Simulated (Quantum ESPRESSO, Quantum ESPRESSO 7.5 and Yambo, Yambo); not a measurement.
**Excitons of Mg2Si (Fm-3m): kernels and approximations**

Wanted: excitons and ε₂ of Mg2Si (Fm-3m), with cost.

Calculated with Quantum ESPRESSO 7.5 and Yambo 5.3.0; PBE and many-body steps on it, plane waves.

## (1) Starting point

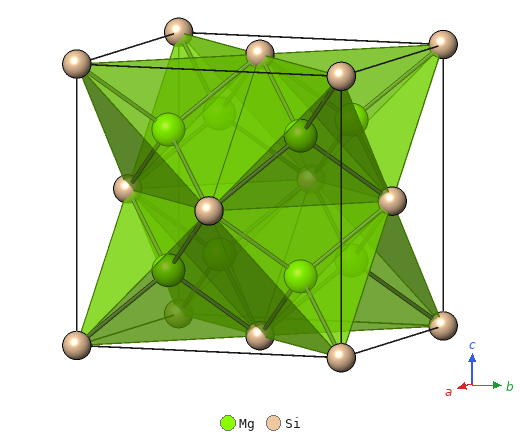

Start, viewed slightly off an axis; magnesium green, silicon light orange. This picture shows the conventional cell, with its axes. Some periodic images of atoms are drawn too.

The cell and positions come from the Crystallography Open Database and are kept as given unless a step says otherwise.

## (2) Empty states on the mesh, 4×4×4 mesh, 279 bands

This step: Quantum ESPRESSO 7.5; DFT, PBE, plane waves, norm-conserving pseudopotentials.

The sums over transitions need many empty states on a uniform mesh; this step solves for them.

pw.in

```
&control
  calculation = 'nscf'
  prefix = 'x'
  outdir = 'o'
  pseudo_dir = 'pseudo'
/
&system
  ibrav = 0
  nat = 3
  ntyp = 2
  ecutwfc = 76.0
  nbnd = 279
  force_symmorphic = .true.
/
&electrons
  conv_thr = 1e-9
  electron_maxstep = 80
  diago_full_acc = .true.
  diago_thr_init = 5e-6
/
ATOMIC_SPECIES
  Mg 24.305 Mg.upf
  Si 28.085 Si.upf
CELL_PARAMETERS angstrom
  -0.0000000000 3.1750000000 3.1750000000
  3.1750000000 -0.0000000000 3.1750000000
  3.1750000000 3.1750000000 -0.0000000000
ATOMIC_POSITIONS crystal
  Mg 0.2500000000 0.2500000000 0.2500000000
  Mg 0.7500000000 0.7500000000 0.7500000000
  Si 0.0000000000 0.0000000000 0.0000000000
K_POINTS automatic
  4 4 4 0 0 0
```

The run is started by

```bash
> OMP_NUM_THREADS=1 mpirun -n 4 pw.x -nk 4 -in pw.in > pw.out
```

The log of the run:

```text
Program PWSCF v.7.5 starts

     This program is part of the open-source Quantum ESPRESSO suite
     for quantum simulation of materials; please cite
         "P. Giannozzi et al., J. Phys.:Condens. Matter 21 395502 (2009);
         "P. Giannozzi et al., J. Phys.:Condens. Matter 29 465901 (2017);
         "P. Giannozzi et al., J. Chem. Phys. 152 154105 (2020);
     in publications or presentations arising from this work. More details at

     Atomic positions and unit cell read from directory:
     o/x.save/

     Message from routine setup:
[...]
52.3766  52.6742  53.8839  53.8839  54.1025  55.6677  57.2092  57.2092
     [... 23 further rows ...]
   140.9058 140.9058 141.3468 141.4472 141.4472 141.5748 141.5748 141.9398
   143.2402 143.2402 144.4882 144.4882 144.9112 145.4496 147.0034

          k = 0.3536 0.0000 0.0000 (  4833 PWs)   bands (ev):

     [... further k-points ...]

     highest occupied, lowest unoccupied level (ev):     5.8639    6.0666

     XML data file, pseudopotentials, collected wavefunctions

=------------------------------------------------------------------------------=
   JOB DONE.
=------------------------------------------------------------------------------=
```

Elapsed: 33 s, on 4 MPI ranks of Arm Neoverse V1, shared host; peak memory 0.68 GiB.

Numbers from this step:

| Property | Result |
| --- | --- |
| gap | 0.2027 eV |
| k of the valence top | 0, 0, 0 |
| k of the conduction bottom | 0, -0.5, -0.5 |
| least direct gap | 1.861 eV |
| k points computed | 8 |
| lowest point of the top converged band, above the valence top | 137.5395 eV |

On this mesh the gap is 0.203 eV.

The density comes from a self-consistent run that is not shown.

## (3) Conversion and set-up

This step: Yambo 5.3.0; conversion and set-up on PBE, plane waves, norm-conserving pseudopotentials.

The states are converted to the many-body program's format and the q mesh is built.

The run is started by

```bash
> (cd o/x.save; p2y > p2y.log; mv SAVE ../..); yambo > setup.log
```

The log of the run:

```text
 Yambo, version 5.3.0

 [02] CORE Variables Setup
 =========================

  [02.01] Unit cells
  ==================

  Cell kind             :  FCC
  Atoms in the cell     :  Mg  Si
  number of Mg atoms    :  2
  number of Si atoms    :  1

  List of atomic masses
  Mass of Mg    :  24.30500
  Mass of Si    :  28.08500

  List of atomic coordinates    : [cc]
  Mg1       :  2.999940  2.999940  2.999940  order 1
  Mg2       :  8.999821  8.999821  8.999821  order 2
  Si1       :  0.000000  0.000000  0.000000  order 3

[...]
==========================================

 IBZ Q-points                                      :   8
 BZ  Q-points                                      :   64

 K/Q-points units:
 rlu = crystal or reduced units; cc = cartesian coordinates; iku = interal k-units

 Q [1]          [rlu]:  0.000000  0.000000  0.000000
 Q [2]          [rlu]: -0.54531E-17 -0.54531E-17  0.25000
 Q [3]          [rlu]:  0.10906E-16  0.10906E-16 -0.50000
[...]
Q [7]          [rlu]: -0.14976E-16 -0.50000     -0.50000
 Q [8]          [rlu]:  0.250000 -0.500000 -0.250000

  [03.01] X indexes
  =================

   [03.01.01] Sigma indexes
   ========================

 [06] Game Over & Game summary
```

## (4) Screening and self-energy, 4×4×4 mesh, 279 bands, screening to 210.9 eV

G0W0 replaces the xc potential by the self-energy, built once from these orbitals. Only a window of levels is corrected, while the sums run over the empty bands that the input names.

This step: G0W0 on PBE, plane waves, norm-conserving pseudopotentials.

gw1.in

```
HF_and_locXC
gw0
dyson
ppa
em1d
rim_cut
RandQpts= 1000000
RandGvec= 1 RL
EXXRLvcs= 76 Ry
VXCRLvcs= 304 Ry
Chimod= "HARTREE"
% BndsRnXp
 1 | 279 |
%
NGsBlkXp= 15.5 Ry
% LongDrXp
 1 | 1 | 1 |
%
% GbndRnge
 1 | 279 |
%
DysSolver= "n"
ExtendOut
PPAPntXp= 27.21138 eV
% QPkrange
 1 | 1 | 11 | 14 |
 7 | 7 | 11 | 14 |
%
```

The run is started by

```bash
> OMP_NUM_THREADS=1 mpirun -n 4 yambo -F gw1.in -J gw1 -C gw1 > gw1.log
```

The log of the run:

```text
 Yambo, version 5.3.0

 [02] CORE Variables Setup
 =========================

  [... cell, symmetries and grids as in the set-up ...]

  [02.05] Energies & Occupations
  ==============================

  [X] === General ===
  [X] Electronic Temperature                        :  0.000000  0.000000 [eV K]
  [X] Bosonic    Temperature                        :  0.000000  0.000000 [eV K]
  [X] Finite Temperature mode                       : no
  [X] El. density                                   :  0.37493E+24 [cm-3]
[...]
QP @ state[ 1 ] b range                          :  11  14
   QP @ state[ 2 ] K range                          :   7   7
   QP @ state[ 2 ] b range                          :  11  14
   GF energies kind                                 : Perdew, Burke & Ernzerhof(X)+Perdew, Burke & Ernzerhof(C)
   GF WF`s kind                                     : Perdew, Burke & Ernzerhof(X)+Perdew, Burke & Ernzerhof(C)
   Xs energies kind                                 : Perdew, Burke & Ernzerhof(X)+Perdew, Burke & Ernzerhof(C)
   Xs WF`s kind                                     : Perdew, Burke & Ernzerhof(X)+Perdew, Burke & Ernzerhof(C)

 [11] Game Over & Game summary
```

This step gave:

```yaml
g0w0_gap_on_the_points_computed: 0.6727 eV
starting_gap_on_the_mesh: 0.2027 eV
k_of_the_valence_top: 0, 0, 0
k_of_the_conduction_bottom: 0, -0.5, -0.5
least_direct_g0w0_gap_on_the_computed_points: 2.363 eV
```

The gap on the mesh goes from 0.20 eV to 0.67 eV, a correction of +0.47 eV.

The gap opens by 0.470 eV; the next steps shift the empty bands rigidly by 0.502 eV, the correction at the start's least direct gap.

## (5) Excitons

Optical absorption needs the electron-hole interaction, solved here in a basis of vertical transitions on the mesh.

This step: Bethe-Salpeter equation on PBE with a scissors shift, plane waves, norm-conserving pseudopotentials.

bse3.in

```
optics
bss
bse
em1s
dipoles
rim_cut
RandQpts= 1000000
RandGvec= 1 RL
Chimod= "HARTREE"
BSKmod= "SEX"
BSEmod= "resonant"
BSSmod= "d"
BSENGexx= 30 Ry
BSENGBlk= 6 Ry
% BSEQptR
 1 | 1 |
%
% BSEBands
 10 | 16 |
%
% BEnRange
 0 | 7 | eV
%
% BDmRange
 0.1 | 0.1 | eV
%
BEnSteps= 141
% BLongDir
 1 | 0 | 0 |
%
% BndsRnXs
 1 | 136 |
%
NGsBlkXs= 6 Ry
% LongDrXs
 1 | 1 | 1 |
%
% KfnQP_E
 0.502 | 1.0 | 1.0 |
%
WRbsWF
```

The run is started by

```bash
> OMP_NUM_THREADS=1 mpirun -n 4 yambo -F bse3.in -J bse3 -C bse3 > bse3.log
```

The log of the run:

```text
 Yambo, version 5.3.0

 [02] CORE Variables Setup
 =========================

  [... cell, symmetries and grids as in the set-up ...]

  [02.05] Energies & Occupations
  ==============================

  [X] === General ===
  [X] Electronic Temperature                        :  0.000000  0.000000 [eV K]
  [X] Bosonic    Temperature                        :  0.000000  0.000000 [eV K]
  [X] Finite Temperature mode                       : no
  [X] El. density                                   :  0.37493E+24 [cm-3]
  [X] Fermi Level                                   :  5.863858 [eV]

  [X] === Gaps and Widths ===
  [X] Conduction Band Min                           :  0.202745 [eV]
  [X] Valence Band Max                              :  0.000000 [eV]
  [X] Filled Bands                                  :  12
  [X] Empty Bands                                   :   13  279
  [X] Direct Gap                                    :  1.861212 [eV]
  [X] Direct Gap localized at k                     :  1
  [X] Indirect Gap                                  :  0.202745 [eV]
  [X] Indirect Gap between kpts                     :   1   7
  [X] Last valence band width                       :  2.659366 [eV]
  [X] 1st conduction band width                     :  2.470837 [eV]

 [03] Transferred momenta grid and indexing
 ==========================================

 [BZ sampling] Q-grid is User defined and/or read from the database

 IBZ Q-points                                      :   8
 BZ  Q-points                                      :   64

 K/Q-points units:
 rlu = crystal or reduced units; cc = cartesian coordinates; iku = interal k-units

 Q [1]          [rlu]:  0.000000  0.000000  0.000000
 Q [2]          [rlu]: -0.54531E-17 -0.54531E-17  0.25000
 Q [3]          [rlu]:  0.10906E-16  0.10906E-16 -0.50000
 Q [4]          [rlu]:  0.74882E-17  0.25000      0.25000
 Q [5]          [rlu]:  0.17297E-16  0.25000      0.50000
 Q [6]          [rlu]:  0.10906E-16  0.25000     -0.25000
 Q [7]          [rlu]: -0.14976E-16 -0.50000     -0.50000
 Q [8]          [rlu]:  0.250000 -0.500000 -0.250000

  [03.01] X + BSE indexes
  =======================

   [03.01.01] Sigma indexes
   ========================

 [04] Coloumb potential Random Integration (RIM)
 ===============================================

  [04.01] RIM initialization
  ==========================

  * Diagonal components only detected *

  8 x (sBL volume)        :  0.071778 [a.u.]
  sBZ random points       :  1000000
  Points outside the sBZ  :   7968281
  RL volume               :  0.574225 [a.u.]
  Integrated volume       :  0.576510 [a.u.]

  [04.02] RIM integrals
  =====================

  Gamma point sphere radius             :  0.075384 [a.u.]
  Points outside the sphere             :   800476
  [Int_sBZ(q=0) 1/q^2]*(Vol_sBZ)^(-1/3) =:  7.776341
                                 should be <:  7.795600

  Summary of Coulomb integrals for non-metallic bands |Q|[au] RIM/Bare

  Q [1] 0.100000E-4 0.997530 * Q [2] 0.226729 1.068569
  Q [4] 0.261805 1.067204 * Q [6] 0.370248 1.029847
  Q [5] 0.434154 1.022730 * Q [3] 0.453459 1.020753
  Q [7] 0.523609 1.017560 * Q [8] 0.585413 1.014308

 [WARNING] [Xs] User bands 1-136 break level degeneracy

 [05] External/Internal QP corrections
 =====================================

 [QP_apply] Action to be applied: USER defined scissor

  [05.01]  QP corrections report
  ==============================

  [K+QP] === General ===
  [K+QP] Electronic Temperature                     :  0.000000  0.000000 [eV K]
  [K+QP] Bosonic    Temperature                     :  0.000000  0.000000 [eV K]
  [K+QP] Finite Temperature mode                    : no
  [K+QP] El. density                                :  0.37493E+24 [cm-3]
  [K+QP] Fermi Level                                :  0.000000 [eV]

  [K+QP] === Gaps and Widths ===
  [K+QP] Conduction Band Min                        :  0.704745 [eV]
  [K+QP] Valence Band Max                           :  0.000000 [eV]
  [K+QP] Filled Bands                               :  12
  [K+QP] Empty Bands                                :   13  279
  [K+QP] Direct Gap                                 :  2.363212 [eV]
  [K+QP] Direct Gap localized at k                  :  1
  [K+QP] Indirect Gap                               :  0.704745 [eV]
  [K+QP] Indirect Gap between kpts                  :   1   7
  [K+QP] Last valence band width                    :  2.659366 [eV]
  [K+QP] 1st conduction band width                  :  2.470837 [eV]

  [coarse-grid] Minimum Bare Gap        [ev]:  0.202745
  [coarse-grid] Minimum Gap Correction  [ev]:  0.502000

  Eqp @ K [1]
  -75.97768 -75.97459 -42.75387 -42.75387 -42.75387 -42.73945 -42.73945 -42.73945
   -9.1202     -0.14114E-10 -0.64213E-11   0.0000       2.3632       3.0658       3.0658       3.0658
    6.17445   6.17445   6.97838   7.80611   7.80611   7.80611  11.71007  17.50930
  Eqp @ K [2]
  -75.97722 -75.97503 -42.75169 -42.75150 -42.75150 -42.74147 -42.74139 -42.74139
  -8.578923 -2.792044 -0.432337 -0.432337  2.154524  3.520149  3.520149  5.325835
    5.55424   5.55424   6.69636   9.75110  10.93349  10.93349  13.38189  13.38189
  Eqp @ K [3]
[...]
Eqp @ K [4]
[...]
Eqp @ K [5]
[...]
[... 2 further k-points ...]
  Eqp @ K [8]
  -75.97612 -75.97612 -42.75649 -42.75626 -42.74635 -42.74635 -42.73667 -42.73654
  -7.081947 -3.603816 -3.603816 -2.659366  3.175582  4.070188  4.070188  4.403465
    8.96271   8.96271   8.97621  10.92843  12.39312  12.40421  13.28496  13.28496

 [06] Dipoles
 ============

  [06.01] Setup: observables and procedures
  =========================================

  [WARNING] [r,Vnl^pseudo] included in position and velocity dipoles.

  [WARNING] In case H contains other non local terms, these are neglected

 [07] Static Dielectric Matrix
 =============================

 [WR./bse3//ndb.em1s]------------------------------------------------------------
  Brillouin Zone Q/K grids (IBZ/BZ)                :    8   64    8   64
  RL vectors                                       :   5817 [WF]
  Coulomb cutoff potential                         : none
  Electronic Temperature                           :  0.000000 [K]
  Bosonic    Temperature                           :  0.000000 [K]
  Static diel. fun.  energies                      : Perdew, Burke & Ernzerhof(X)+Perdew, Burke & Ernzerhof(C)
  wavefunctions                                    : Perdew, Burke & Ernzerhof(X)+Perdew, Burke & Ernzerhof(C)
  Global Gauge                                     : length
  X matrix size                                    :  137
  X band range                                     :    1  136
  X e/h energy range                               : -1.000000 -1.000000 [eV]
  X Time ordering                                  : T
  X Hxc Kernel                                     : HARTREE
  X Drude frequency                                :  0.000000  0.000000
  X poles                                          :  100.0000 [o/o]
  RL vectors in the sum                            :   5817
  [r,Vnl] included                                 : yes
  Field direction                                  :  0.577350E-5  0.577350E-5  0.577350E-5
  BZ energy Double Grid                            : no
  BZ energy DbGd points                            : 0
  BZ Q point size factor                           : -1.000000
  X Optical Averaged directions                    : none

 [08] Bethe Salpeter Equation driver
 ===================================

  [08.01] Bethe Salpeter Equation @q1
  ===================================

   [08.01.01] Transition pre-analysis @q1
   ======================================

   [08.01.02] Transition Groups build-up @q1
   =========================================

   [BSK] Transition groups (total):  16
   [BSK] Size (resonant):   768
   [BSK]         (total):   768
   [BSK] N. of matrices :  1

   [08.01.03] Loading Dipoles @q1
   ==============================

   [08.01.04] Independent Particles properties @q1
   ===============================================

   [08.01.05] BSE Kernel @q1 (Resonant CORRRELATION EXCHANGE)
   ==========================================================

   [BSE] Exchange components :  1291
   [BSE] Correlation components :   137   459

    [08.01.05.01] Screened interaction header I/O
    =============================================

    [08.01.05.02] Main kernel loop
    ==============================

    [08.01.05.03] Wave-Function Phases
    ==================================

    [BSE] WF phases found       :  50.00000 [o/o]

   [08.01.06] BSE solver(s) @q1
   ============================

   [08.01.07] Diago Solver @q1
   ===========================

 [11] Game Over & Game summary
```

This step gave:

* transitions in the window: 768
* direct gap of the transition levels: 2.363 eV
* lowest state: 2.259 eV
* first strong exciton (over a fiftieth of the strongest listed): 2.259 eV
* binding of the lowest state below the direct gap: 0.1042 eV
* Coulomb term of one mesh cell: 0.09249 eV

The binding is 1.1 times the screened Coulomb term of one mesh cell (0.09 eV), so it is not shown settled.

The lowest state lies at 2.259 eV, 0.104 eV under the direct gap.

Lines within 3 meV are set at the lowest of them, and the highest group, which the list may cut short, is left out; lines within 3 meV are set at the lowest of them, and the highest group, which the list may cut short, is left out. Lines of the exciton spectrum (strongest = 100):

```
position (eV)  lines merged  strength, relative
        2.259             3                 100
        2.361             3                  42
        2.366             5                 0.0
        2.506             3                  28
        2.511             5                 0.0
```

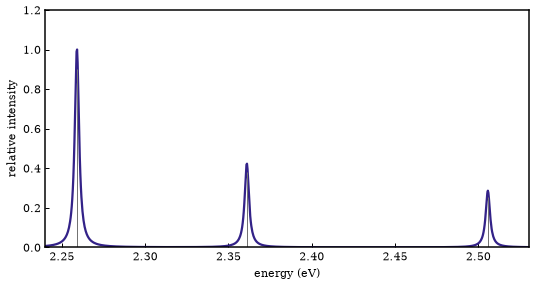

The exciton spectrum, broadened with Lorentzians of width 0.0032 eV; bars mark the lines.

The ε₂ has structure finer than the step of the table below, so its rows give means over 0.5 eV, whole bins alone (the curve runs from 0 to 7 eV). Peaks (eV: height): BSE 2.30: 146, 2.85: 81.7; no electron-hole interaction 2.60: 94.2, 2.95: 146.

Field along x; broadening 0.1 eV; transition window only. Limits: finite bands, cutoff and mesh; mesh may overstate the screening; exciton not shown settled in the k mesh. Table of ε₂ by photon energy; means over each step:

```
photon energy (eV)    BSE  no electron-hole interaction
               0.5  0.855                         0.644
               1.0   1.57                          1.06
               1.5   4.00                          2.15
               2.0   39.3                          8.03
               2.5   87.8                          64.9
               3.0   49.4                          94.5
               3.5   11.9                          21.6
               4.0   13.4                          19.2
               4.5   2.92                          3.27
               5.0   2.75                          2.79
               5.5   3.92                          3.57
               6.0   1.58                          1.61
               6.5   3.43                          2.89
```

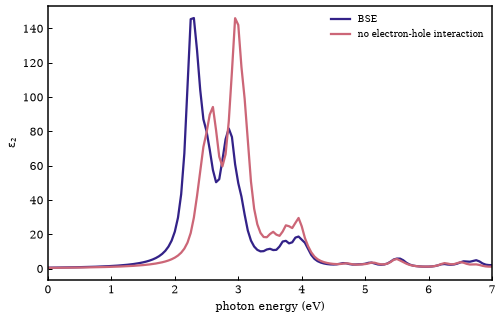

ε₂, plotted against photon energy.

[end of part 1 of 3]

[Paths, hosts, dates, memory and timing lines, banners, echoed tables and standing remarks are left out of the program output.]

[Logs are printed without paths, hosts, clocks, repeated set-up lines and the standing remarks that a program may print on its own settings, such as how far it seeks lower states.]

[Runs of the session that timed out or met a known fault of the program may be left out.]

[Hosts, paths, dates, database ids (printed as entryN), source tags and the programs' standing remarks are cut or masked in the printed files.]
